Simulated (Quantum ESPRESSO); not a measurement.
# ZnSe (Stilleite): potentials for phonons, part 2 of 3

Wanted: the same phonon run on ZnSe (Stilleite) at several levels.

Quantum ESPRESSO 7.5; DFT LDA, scalar-relativistic, plane waves, JTH PAW pseudopotentials.

So far. Step 2 (A first look): A gap of 1.0 eV opens on this mesh, so the crystal is taken as an insulator; the start stands at -2.5 GPa. Step 4 (Self-consistent run for the response): The cell stands at 0.034 GPa, close enough for phonons. The relaxed cell has a = 5.566 Å (conventional setting).

### Step 5. Zone-centre response

At q = 0 one unit cell holds all displacements; symmetry groups them into irreducible representations that are solved one by one. The response to a field gives ε∞ and the Born charges, which polar modes need.

ph.in

```
phonons
 &inputph
    prefix='x',
    outdir='./tmp',
    fildyn='g.dyn',
    tr2_ph=1.0d-18,
    epsil=.true.,
 /
0.000000000000 0.000000000000 0.000000000000
```

Run with:

```
$ OMP_NUM_THREADS=1 mpirun -n 4 ph.x -nk 4 -in ph.in > ph.out
```

What it wrote:

```text
[banners, grids, parts of the stress and lines that vanish by symmetry left out]
[banner, memory and clock lines left out]
Program PHONON v.7.5

     ./tmp/x.save/

     file Zn.upf: wavefunction(s)  0S 0P 0P 3D 0D renormalized
     file Se.upf: wavefunction(s)  0S 4P 0P renormalized

     IMPORTANT: XC functional enforced from input :
     Exchange-correlation= PW
                           (   1   4   0   0   0   0   0)
     Any further DFT definition will be discarded
     Please, verify this is what you really want

     G-vector sticks info

     Check: negative core charge=   -0.000006

     negative rho (up, down):  5.632E-04 0.000E+00
     Reading collected, re-writing distributed wavefunctions in ./tmp/

     Number and degeneracy of irreps per q-point
       N         xq(1)         xq(2)         xq(3)   N irreps
       1   0.000000000   0.000000000   0.000000000       2
        3   3

     Calculation of q =    0.0000000   0.0000000   0.0000000

     phonons

     bravais-lattice index     =            0
     lattice parameter (alat)  =       7.4377  a.u.
     unit-cell volume          =     290.9360 (a.u.)^3
     number of atoms/cell      =            2
     number of atomic types    =            2
     kinetic-energy cut-off    =      50.0000  Ry
     charge density cut-off    =     250.0000  Ry
     convergence threshold     =      1.0E-18
     beta                      =       0.7000
     number of iterations used =            4
     Exchange-correlation= PW
                           (   1   4   0   0   0   0   0)

     celldm(1)=    7.43768  celldm(2)=    0.00000  celldm(3)=    0.00000
     celldm(4)=    0.00000  celldm(5)=    0.00000  celldm(6)=    0.00000

     crystal axes: (cart. coord. in units of alat)
               a(1) = (  0.0000  0.7071  0.7071 )
               a(2) = (  0.7071  0.0000  0.7071 )
               a(3) = (  0.7071  0.7071  0.0000 )

     reciprocal axes: (cart. coord. in units 2 pi/alat)
               b(1) = ( -0.7071  0.7071  0.7071 )
               b(2) = (  0.7071 -0.7071  0.7071 )
               b(3) = (  0.7071  0.7071 -0.7071 )

     Atoms inside the unit cell:

     Cartesian axes

     site n.  atom      mass           positions (alat units)
        1  Zn     65.3800   tau(    1) = (    0.00000    0.00000    0.00000  )
        2  Se     78.9710   tau(    2) = (    0.35355    0.35355    0.35355  )

     Computing dynamical matrix for
                    q = (   0.0000000   0.0000000   0.0000000 )

     25 Sym.Ops. (with q -> -q+G )

     G cutoff =  350.3122  (  19579 G-vectors)     FFT grid: ( 40, 40, 40)
     G cutoff =  280.2497  (  13851 G-vectors)  smooth grid: ( 36, 36, 36)
     number of k points=    29
                       cart. coord. in units 2pi/alat
        k(    1) = (   0.0000000   0.0000000   0.0000000), wk =   0.0039062
        k(    2) = (   0.0883883   0.0883883  -0.0883883), wk =   0.0312500
        k(    3) = (   0.1767767   0.1767767  -0.1767767), wk =   0.0312500
        [... further k-points left out ...]

     PseudoPot. # 1 for Zn read from file:
     ./pseudo/Zn.upf
     Pseudo is Projector augmented-wave + core cor, Zval = 12.0
     Shape of augmentation charge: SINC**2
     Using radial grid of 1049 points,  6 beta functions with:
                l(1) =   0
                l(2) =   0
                l(3) =   1
                l(4) =   1
                l(5) =   2
                l(6) =   2
     Q(r) pseudized with 0 coefficients

     PseudoPot. # 2 for Se read from file:
     ./pseudo/Se.upf
     Pseudo is Projector augmented-wave + core cor, Zval =  6.0
     Shape of augmentation charge: BESSEL
     Using radial grid of 1059 points,  4 beta functions with:
                l(1) =   0
                l(2) =   0
                l(3) =   1
                l(4) =   1
     Q(r) pseudized with 0 coefficients

     Mode symmetry, T_d (-43m)  point group:

     Electric field:
     Dielectric constant
     Born effective charges as d Force / d E

     Atomic displacements:
     There are    2 irreducible representations

     Representation     1      3 modes -  To be done

     Representation     2      3 modes -  To be done

     Alpha used in Ewald sum =   2.5000

     negative rho (up, down):  5.632E-04 0.000E+00

     Electric Fields Calculation

      iter #   1   av.it.:   8.0
      thresh= 1.000E-02 alpha_mix =  0.700 |ddv_scf|^2 =  2.007E-07

      iter #   2   av.it.:  13.5
      thresh= 4.480E-05 alpha_mix =  0.700 |ddv_scf|^2 =  1.229E-08

      iter #   3   av.it.:  13.5
      thresh= 1.108E-05 alpha_mix =  0.700 |ddv_scf|^2 =  1.244E-10

      iter #   4   av.it.:  14.0
      thresh= 1.115E-06 alpha_mix =  0.700 |ddv_scf|^2 =  1.724E-12

      iter #   5   av.it.:  13.9
      thresh= 1.313E-07 alpha_mix =  0.700 |ddv_scf|^2 =  8.400E-14

      iter #   6   av.it.:  13.4
      thresh= 2.898E-08 alpha_mix =  0.700 |ddv_scf|^2 =  1.468E-16

      iter #   7   av.it.:  14.9
      thresh= 1.212E-09 alpha_mix =  0.700 |ddv_scf|^2 =  8.152E-18

      iter #   8   av.it.:  15.1
      thresh= 2.855E-10 alpha_mix =  0.700 |ddv_scf|^2 =  2.314E-20

     End of electric fields calculation

          Dielectric constant in cartesian axis

          (       8.143685077      -0.000000000       0.000000000 )
          (      -0.000000000       8.143685077       0.000000000 )
          (       0.000000000       0.000000000       8.143685077 )

          Effective charges (d Force / dE) in cartesian axis without acoustic sum rule applied (asr)

           atom    1  Zn    Mean Z*:        1.98690
      Ex  (        1.98690        0.00000        0.00000 )
      Ey  (        0.00000        1.98690        0.00000 )
      Ez  (        0.00000        0.00000        1.98690 )
           atom    2  Se    Mean Z*:       -2.03503
      Ex  (       -2.03503       -0.00000       -0.00000 )
      Ey  (       -0.00000       -2.03503        0.00000 )
      Ez  (       -0.00000        0.00000       -2.03503 )

          Effective charges Sum: Mean:       -0.04813
             -0.04813       -0.00000        0.00000
             -0.00000       -0.04813        0.00000
              0.00000        0.00000       -0.04813

          Effective charges (d Force / dE) in cartesian axis with asr applied:
           atom    1  Zn    Mean Z*:        2.01097
      E*x (        2.01097        0.00000        0.00000 )
      E*y (        0.00000        2.01097       -0.00000 )
      E*z (        0.00000       -0.00000        2.01097 )
           atom    2  Se    Mean Z*:       -2.01097
      E*x (       -2.01097       -0.00000       -0.00000 )
      E*y (       -0.00000       -2.01097        0.00000 )
      E*z (       -0.00000        0.00000       -2.01097 )

     Representation #   1 modes #   1   2   3

     Self-consistent Calculation

      iter #   1   av.it.:   7.3
      thresh= 1.000E-02 alpha_mix =  0.700 |ddv_scf|^2 =  7.271E-08

      iter #   2   av.it.:  14.0
      thresh= 2.696E-05 alpha_mix =  0.700 |ddv_scf|^2 =  3.206E-09

      iter #   3   av.it.:  13.9
      thresh= 5.663E-06 alpha_mix =  0.700 |ddv_scf|^2 =  1.368E-10

      iter #   4   av.it.:  14.0
      thresh= 1.170E-06 alpha_mix =  0.700 |ddv_scf|^2 =  7.755E-13

      iter #   5   av.it.:  14.4
      thresh= 8.806E-08 alpha_mix =  0.700 |ddv_scf|^2 =  1.806E-14

      iter #   6   av.it.:  14.6
      thresh= 1.344E-08 alpha_mix =  0.700 |ddv_scf|^2 =  3.125E-16

[...]
End of self-consistent calculation

     Convergence has been achieved

     Representation #   2 modes #   4   5   6

     Self-consistent Calculation

[...]
iter #   2   av.it.:  14.3
      thresh= 1.395E-04 alpha_mix =  0.700 |ddv_scf|^2 =  2.651E-08

      iter #   3   av.it.:  14.1
      thresh= 1.628E-05 alpha_mix =  0.700 |ddv_scf|^2 =  6.707E-10

      iter #   4   av.it.:  14.2
      thresh= 2.590E-06 alpha_mix =  0.700 |ddv_scf|^2 =  3.415E-11

      iter #   5   av.it.:  14.3
      thresh= 5.843E-07 alpha_mix =  0.700 |ddv_scf|^2 =  2.732E-13

      iter #   6   av.it.:  14.9
      thresh= 5.227E-08 alpha_mix =  0.700 |ddv_scf|^2 =  2.461E-15

      iter #   7   av.it.:  14.3
      thresh= 4.960E-09 alpha_mix =  0.700 |ddv_scf|^2 =  1.202E-16

      iter #   8   av.it.:  14.4
      thresh= 1.096E-09 alpha_mix =  0.700 |ddv_scf|^2 =  5.230E-19

     End of self-consistent calculation

     Convergence has been achieved

     Number of q in the star =    1
     List of q in the star:
          1   0.000000000   0.000000000   0.000000000

          Dielectric constant in cartesian axis

          (       8.143685077      -0.000000000       0.000000000 )
          (      -0.000000000       8.143685077       0.000000000 )
          (       0.000000000       0.000000000       8.143685077 )

          Effective charges (d Force / dE) in cartesian axis without acoustic sum rule applied (asr)

           atom    1  Zn    Mean Z*:        1.98690
      Ex  (        1.98690        0.00000        0.00000 )
      Ey  (        0.00000        1.98690        0.00000 )
      Ez  (        0.00000        0.00000        1.98690 )
           atom    2  Se    Mean Z*:       -2.03503
      Ex  (       -2.03503       -0.00000       -0.00000 )
      Ey  (       -0.00000       -2.03503        0.00000 )
      Ez  (       -0.00000        0.00000       -2.03503 )

          Effective charges Sum: Mean:       -0.04813
             -0.04813       -0.00000        0.00000
             -0.00000       -0.04813        0.00000
              0.00000        0.00000       -0.04813

          Effective charges (d Force / dE) in cartesian axis with asr applied:
           atom    1  Zn    Mean Z*:        2.01097
      E*x (        2.01097        0.00000        0.00000 )
      E*y (        0.00000        2.01097       -0.00000 )
      E*z (        0.00000       -0.00000        2.01097 )
           atom    2  Se    Mean Z*:       -2.01097
      E*x (       -2.01097       -0.00000       -0.00000 )
      E*y (       -0.00000       -2.01097        0.00000 )
      E*z (       -0.00000        0.00000       -2.01097 )

     Diagonalizing the dynamical matrix

     q = (    0.000000000   0.000000000   0.000000000 )

 **************************************************************************
     freq (    1) =       0.104145 [THz] =       3.473914 [cm-1]
     freq (    2) =       0.104145 [THz] =       3.473914 [cm-1]
     freq (    3) =       0.104145 [THz] =       3.473914 [cm-1]
     freq (    4) =       6.571355 [THz] =     219.196805 [cm-1]
     freq (    5) =       6.571355 [THz] =     219.196805 [cm-1]
     freq (    6) =       6.571355 [THz] =     219.196805 [cm-1]
 **************************************************************************

     Mode symmetry, T_d (-43m)  point group:

     freq (   1-   3) =          3.5  [cm-1]   --> T_2  G_15 P_4   I+R
     freq (   4-   6) =        219.2  [cm-1]   --> T_2  G_15 P_4   I+R
```

Run time: 98 s. Hardware: 4 MPI ranks of Arm Neoverse V1, shared host; 6.5 min of CPU time.

Read from the output:

* miss of the charge sum rule: 0.04813 e
* largest acoustic frequency at the zone centre before the sum rule: 3.47 cm⁻¹
* highest optical zone-centre mode (no LO-TO term): 219.2 cm⁻¹
* lowest optical zone-centre mode: 219.2 cm⁻¹
* mean high-frequency dielectric constant: 8.144
* largest Born charge in size (third of the trace): 2.035 e

Born charge (rows field, columns displacement), before the sum rule (e), principal values of the symmetric part by kind of site:

```tsv
atom	atoms with these values	low	middle	high	mean
Zn1	1	1.99	1.99	1.99	1.99
Se2	1	-2.04	-2.04	-2.04	-2.04
```

In full for Zn1:

```
1.99 0.00 0.00
0.00 1.99 0.00
0.00 0.00 1.99
```

High-frequency dielectric tensor:

```
8.14 0.00 0.00
0.00 8.14 0.00
0.00 0.00 8.14
```

The acoustic modes at Γ come out as far as 3.5 cm⁻¹ from zero, where they should vanish, a small numerical error; the Born charges miss their sum rule by 0.048 e, which is fair.

### Step 6. Modes with the sum rule

A rigid shift of the crystal must cost nothing, but grids and finite bases break this; the acoustic sum rule is imposed before the matrix is diagonalised again. With Born charges the intensities follow, and the static dielectric tensor.

dynmat.in

```
 &input
    fildyn='g.dyn',
    asr='simple',
    fileig='dynmat.eig',
    lperm=.true.,
 /
```

Run with:

```
$ dynmat.x -in dynmat.in > dynmat.out
```

What it wrote:

```text
[banner, memory and clock lines left out]
Program DYNMAT v.7.5

     Reading Dynamical Matrix from file g.dyn
     ...Force constants read
     ...epsilon and Z* read
     A direction for q was not specified:TO-LO splitting will be absent

     Polarizability (A^3 units)
     multiply by 0.295751 for Clausius-Mossotti correction
        24.508305   -0.000000    0.000000
        -0.000000   24.508305    0.000000
         0.000000    0.000000   24.508305

     IR activities are in (D/A)^2/amu units

# mode   [cm-1]    [THz]      IR
    1     -0.00   -0.0000    0.0000
    2      0.00    0.0000    0.0000
    3      0.00    0.0000    0.0000
    4    219.16    6.5704    2.6085
    5    219.16    6.5704    2.6085
    6    219.16    6.5704    2.6085

Electronic dielectric permittivity tensor (relative, adimensional)
         8.143685   -0.000000    0.000000
        -0.000000    8.143685    0.000000
         0.000000    0.000000    8.143685

 ... with zone-center polar mode contributions
        10.830271    0.000000    0.000000
         0.000000   10.830271    0.000000
         0.000000    0.000000   10.830271
```

It took 0.45 s on 1 thread.

This step gave:

```yaml
mean_static_dielectric_constant: 10.83
```

Unit eigenvectors of the mass-weighted matrix after the sum rule; no LO-TO term. The modes at Γ (shares of kinetic energy by element, %):

```tsv
mode	frequency (cm⁻¹)	symmetry	Zn %	Se %
1	0.0	acoustic	45	55
2	0.0	acoustic	45	55
3	0.0	acoustic	45	55
4	219.2	T2	55	45
5	219.2	T2	55	45
6	219.2	T2	55	45
```

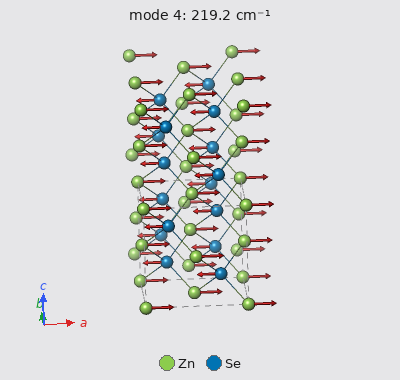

Displacement patterns of mode 4 at Γ; arrows are exaggerated. Bonds to atoms that aren't drawn are left out. 1×2×2 conventional cells are drawn. Some periodic images of atoms are drawn too.

Degenerate modes summed, no LO-TO term. Lines of the infrared spectrum (strongest = 100):

```tsv
position (cm⁻¹)	lines merged	label	IR intensity, relative
219	3	T2	100
```

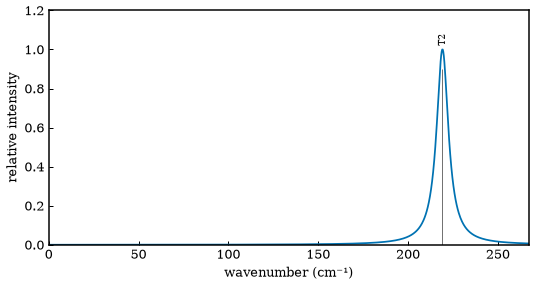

The infrared spectrum, broadened with Lorentzians of width 8 cm⁻¹; bars mark the lines.

Static dielectric tensor (ions relaxed, fixed cell):

```
10.83  0.00  0.00
 0.00 10.83  0.00
 0.00  0.00 10.83
```

The rule moves no optical mode by more than 0.1 cm⁻¹.

### Step 7. The LO-TO splitting (1 0 0)

A longitudinal polar mode sets up a macroscopic field that stiffens it; the term hangs on the direction from which q goes to zero.

dynmat.in

```
 &input
    fildyn='g.dyn',
    asr='simple',
    fileig='dynmat.eig',
    q(1)=1.0,
    q(2)=0.0,
    q(3)=0.0,
 /
```

Run with:

```
$ dynmat.x -in dynmat.in > dynmat.out
```

What it wrote:

```text
[banner, memory and clock lines left out]
Program DYNMAT v.7.5

     Reading Dynamical Matrix from file g.dyn
     ...Force constants read
     ...epsilon and Z* read

     Polarizability (A^3 units)
     multiply by 0.295751 for Clausius-Mossotti correction
        24.508305   -0.000000    0.000000
        -0.000000   24.508305    0.000000
         0.000000    0.000000   24.508305

     IR activities are in (D/A)^2/amu units

# mode   [cm-1]    [THz]      IR
    1      0.00    0.0000    0.0000
    2      0.00    0.0000    0.0000
    3      0.00    0.0000    0.0000
    4    219.16    6.5704    2.6085
    5    219.16    6.5704    2.6085
    6    252.74    7.5770    2.6085
```

Run time: 0.45 s. Hardware: 1 thread.

This step gave:

```yaml
highest_mode_moved_by_the_lo_to_term: 252.7 cm⁻¹
```

Zone-centre frequencies as printed; negative means imaginary. Modes:

```tsv
mode	frequency (cm⁻¹)
1	0
2	0
3	0
4	219.2
5	219.2
6	252.7
```

The field moves one mode, from 219 to 253 cm⁻¹; the others stay.

### Step 8. Relaxation, LDA, GBRV ultrasoft

Each level has its own equilibrium cell, and frequencies belong to that cell.

The potential files change with the level, under the same file names as before.

This step: DFT LDA, scalar-relativistic, plane waves, GBRV ultrasoft pseudopotentials (Quantum ESPRESSO 7.5).

relax.in

```
 &control
    calculation='vc-relax',
    prefix='x',
    outdir='./tmp',
    pseudo_dir='./pseudo',
    tprnfor=.true.,
    tstress=.true.,
    forc_conv_thr=2.0d-05,
    etot_conv_thr=1.0d-07,
    nstep=40,
 /
 &system
    ibrav=0,
    nat=2,
    ntyp=2,
    ecutwfc=54,
    ecutrho=324.0,
    occupations='fixed',
    nbnd=15,
 /
 &electrons
    conv_thr=1.0d-11,
    mixing_beta=0.7,
    electron_maxstep=100,
 /
 &ions
 /
 &cell
    press_conv_thr=0.2,
 /
ATOMIC_SPECIES
 Zn     65.3800  Zn.upf
 Se     78.9710  Se.upf
CELL_PARAMETERS angstrom
     0.000000000    2.783066701    2.783066701
     2.783066701    0.000000000    2.783066701
     2.783066701    2.783066701    0.000000000
ATOMIC_POSITIONS crystal
 Zn     0.000000000   0.000000000   0.000000000
 Se     0.250000000   0.250000000   0.250000000
K_POINTS automatic
 8 8 8 0 0 0
```

Run with:

```
$ OMP_NUM_THREADS=1 mpirun -n 4 pw.x -nk 4 -in relax.in > relax.out
```

What it wrote:

```text
[banners, grids, parts of the stress and lines that vanish by symmetry left out]
[banner, memory and clock lines left out]
Program PWSCF v.7.5

[...]
kinetic-energy cutoff     =      54.0000  Ry
     charge density cutoff     =     324.0000  Ry
     scf convergence threshold =      1.0E-11
[...]
energy convergence thresh.=      1.0E-07
     force convergence thresh. =      2.0E-05
     press convergence thresh. =      2.0E-01
     Exchange-correlation= SLA  PZ   NOGX NOGC
                           (   1   1   0   0   0   0   0)
[...]
24 Sym. Ops. (no inversion) found
[...]
number of k points=    29
[...]
End of self-consistent calculation
[...]
highest occupied, lowest unoccupied level (ev):     6.7739    8.0188
!    total energy              =    -504.52772963 Ry
[...]
convergence has been achieved in  10 iterations
[...]
kinetic-energy cutoff     =      54.0000  Ry
     charge density cutoff     =     324.0000  Ry
     scf convergence threshold =      1.0E-13
[...]
press convergence thresh. =      2.0E-01
     Exchange-correlation= SLA  PZ   NOGX NOGC
                           (   1   1   0   0   0   0   0)
[...]
24 Sym. Ops. (no inversion) found
[...]
number of k points=    29
[...]
End of self-consistent calculation
[...]
highest occupied, lowest unoccupied level (ev):     6.7536    7.9925
!    total energy              =    -504.52773289 Ry
[...]
convergence has been achieved in  11 iterations
[...]
atom    1 type  1   force =     0.00000000   -0.00000000   -0.00000000
     atom    2 type  2   force =    -0.00000000    0.00000000   -0.00000000
     Total force =     0.000000     Total SCF correction =     0.000000
[...]
total   stress  (Ry/bohr**3)                   (kbar)     P=        0.02
[...]
XML data file, charge density, pseudopotentials, collected wavefunctions
```

Run time: 27 s. Hardware: 4 MPI ranks; 1.8 min of CPU time.

Little changed from the start: no atom moved by 0.005 Å and no cell edge by 0.1 %.

Numbers from this step:

* volume per atom: 21.59 Å³
* pressure: 0.002 GPa
* gap on the k-mesh: 1.239 eV

### Step 9. Ground state, LDA, GBRV ultrasoft

scf.in

```
 &control
    calculation='scf',
    prefix='x',
    outdir='./tmp',
    pseudo_dir='./pseudo',
    tprnfor=.true.,
    tstress=.true.,
 /
 &system
    ibrav=0,
    nat=2,
    ntyp=2,
    ecutwfc=45.0,
    ecutrho=270.0,
    occupations='fixed',
    nbnd=15,
 /
 &electrons
    conv_thr=1.0d-12,
    mixing_beta=0.7,
    electron_maxstep=100,
 /
ATOMIC_SPECIES
 Zn     65.3800  Zn.upf
 Se     78.9710  Se.upf
CELL_PARAMETERS angstrom
     0.000000000    2.784399078    2.784399078
     2.784399078    0.000000000    2.784399078
     2.784399078    2.784399078    0.000000000
ATOMIC_POSITIONS crystal
 Zn     0.000000000   0.000000000   0.000000000
 Se     0.250000000   0.250000000   0.250000000
K_POINTS automatic
 8 8 8 0 0 0
```

Run with:

```
$ OMP_NUM_THREADS=1 mpirun -n 4 pw.x -nk 4 -in scf.in > scf.out
```

What it wrote:

```text
[banners, grids, parts of the stress and lines that vanish by symmetry left out]
[banner, memory and clock lines left out]
Program PWSCF v.7.5

[...]
kinetic-energy cutoff     =      45.0000  Ry
     charge density cutoff     =     270.0000  Ry
     scf convergence threshold =      1.0E-12
[...]
Exchange-correlation= SLA  PZ   NOGX NOGC
                           (   1   1   0   0   0   0   0)
[...]
24 Sym. Ops. (no inversion) found
[...]
number of k points=    29
[...]
End of self-consistent calculation
[...]
highest occupied, lowest unoccupied level (ev):     6.7541    7.9924
!    total energy              =    -504.52623203 Ry
[...]
convergence has been achieved in  11 iterations
[...]
atom    1 type  1   force =    -0.00000000    0.00000000   -0.00000000
     atom    2 type  2   force =    -0.00000000   -0.00000000    0.00000000
     Total force =     0.000000     Total SCF correction =     0.000000
[...]
total   stress  (Ry/bohr**3)                   (kbar)     P=       -1.69
[...]
XML data file, charge density, pseudopotentials, collected wavefunctions
```

Elapsed: 5.7 s, on 4 MPI ranks; 22 s of CPU time.

Read from the output:

| Item | Value |
| --- | --- |
| pressure | -0.1690 GPa |
| gap on the k-mesh | 1.238 eV |

[end of part 2 of 3]

[Host names and launcher messages were left out of these logs when they were recorded.]

[Logs are printed without paths, hosts, clocks, repeated set-up lines and the standing remarks that a program may print on its own settings, such as how far it seeks lower states.]

[Hosts, paths, dates, database ids (printed as entryN), source tags and the programs' standing remarks are cut or masked in the printed files.]
